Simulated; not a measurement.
# Formation energy of H_i in ZnSe

An H interstitial, placed behind a Se atom, on its antibonding side (H_i) in ZnSe (F4̄3m), in a supercell of 54 atoms, by r²SCAN. Formation energies are given with chemical potentials of the pure elements. The solid line is the lowest formation energy, dotted lines continue each charge state, and the slope is the charge.

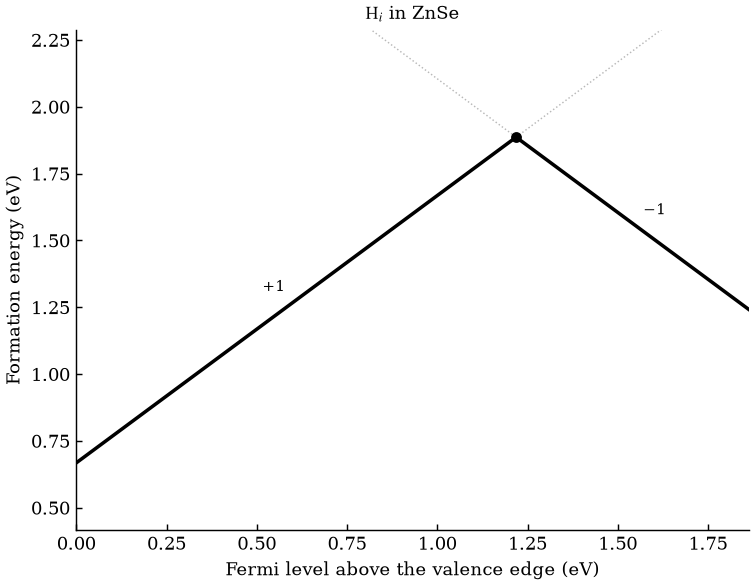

## Questions

1. Which charge state is the lowest with the Fermi level 1.5 eV above the valence edge, and what does the defect cost there?
2. Where is the level ε(+1/−1)?

## Answers

1. −1, at 1.60 eV.
2. 1.22 eV above the valence edge, which is 0.64 eV below the conduction edge.

Charge states from +1 to −1 were run. Only this site was run; in some charge states another one may be lower. Charged states carry corrections for the periodic images and the potential's zero, of up to 0.19 eV. The gap is 1.86 eV in r²SCAN, as a rule still less than the measured one. The chemical potential of H is that of the pure element; where a compound with the host's elements holds it more firmly, the true limit is lower, which raises all these energies alike and leaves the levels alone.

Values given without a source come from calculations.

Wall times in the study that this comes from, which may hold more runs than are used here, all on 4 threads of Arm Neoverse V2, shared host:

| run | level | formula | atoms | charge | k-mesh | cutoff | runs | wall time |
| --- | --- | --- | --- | --- | --- | --- | --- | --- |
| relaxation of atoms | r2SCAN | Zn27HSe27 | 55 | -1 | 1×1×1 | 500 eV | 1 | 14 min |
| relaxation of atoms | r2SCAN, spin-polarised | Zn27HSe27 | 55 | 0 | 1×1×1 | 500 eV | 1 | 16 min |
| relaxation of atoms | r2SCAN | Zn27HSe27 | 55 | +1 | 1×1×1 | 500 eV | 1 | 6.7 min |
| relaxation of atoms and bands | r2SCAN | ZnSe | 2 | 0 | 3×3×3 | 500 eV | 1 | 3.5 s |
| SCF, from a saved state | r2SCAN | Zn27HSe27 | 55 | -1 | 2×2×2 | 500 eV | 1 | 5.2 min |
| SCF, from a saved state | r2SCAN, spin-polarised | Zn27HSe27 | 55 | 0 | 2×2×2 | 500 eV | 2 | 13 to 14 min each |
| SCF and fields at the nuclei, from a saved state | r2SCAN, spin-polarised | Zn27HSe27 | 55 | 0 | 2×2×2 | 500 eV | 1 | 14 min |
| SCF, from a saved state | r2SCAN | Zn27HSe27 | 55 | +1 | 2×2×2 | 500 eV | 1 | 5.2 min |
| SCF and bands | r2SCAN | ZnSe | 2 | 0 | 6×6×6 | 500 eV | 1 | 3.5 s |
| place-levels (post-processing) | r2SCAN | Zn27HSe27 | 55 | 0 | – | – | 1 | 0.27 s |

Each time is that of one step. Some steps read the files of earlier runs, which need not all be listed here.
